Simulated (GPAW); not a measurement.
# The band structure of SnS₂

A single layer of SnS₂ with a hexagonal cell, 2.9 Å from its lowest to its highest nuclei, a = 3.639 Å in the plane. These bands were taken from a PBE calculation by GPAW (a plane-wave cutoff of 450 eV). Dots are the computed points. Zero is the top of the valence band.

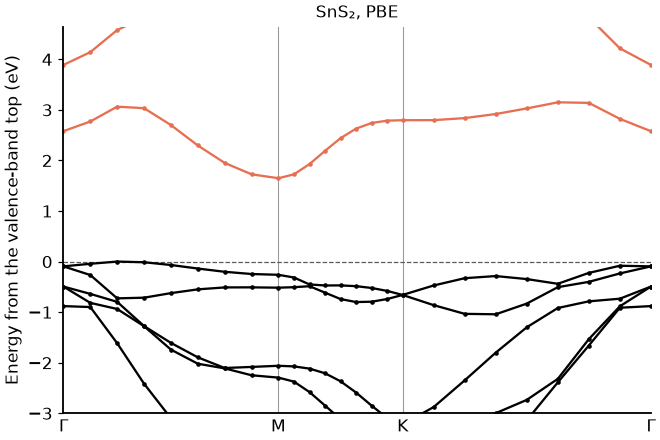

On the lines shown, the highest filled state is between Γ and M (about 25 % of the way from Γ), the lowest empty one at M. That makes an indirect gap of 1.65 eV. Vertical transitions start at 1.91 eV, at M. PBE as a rule gives too small a gap, so the measured one is probably larger. Spin–orbit coupling is left out.

| point | highest filled (eV) | lowest empty (eV) | difference (eV) |
| --- | --- | --- | --- |
| Γ | −0.10 | 2.58 | 2.67 |
| M | −0.26 | 1.65 | 1.91 |
| K | −0.66 | 2.80 | 3.46 |

Wall times in the study that this comes from, which may hold more runs than are used here (GPAW, PBE, SnS2, 3 atoms, cutoff 450 eV), all on 4 MPI ranks of Arm Neoverse V2, shared host:

| run | k-mesh | wall time |
| --- | --- | --- |
| SCF | 9×9×1 | 7 s |
| bands | – | 12 s |

Each time is that of one step. Some steps read the files of earlier runs, which need not all be listed here.
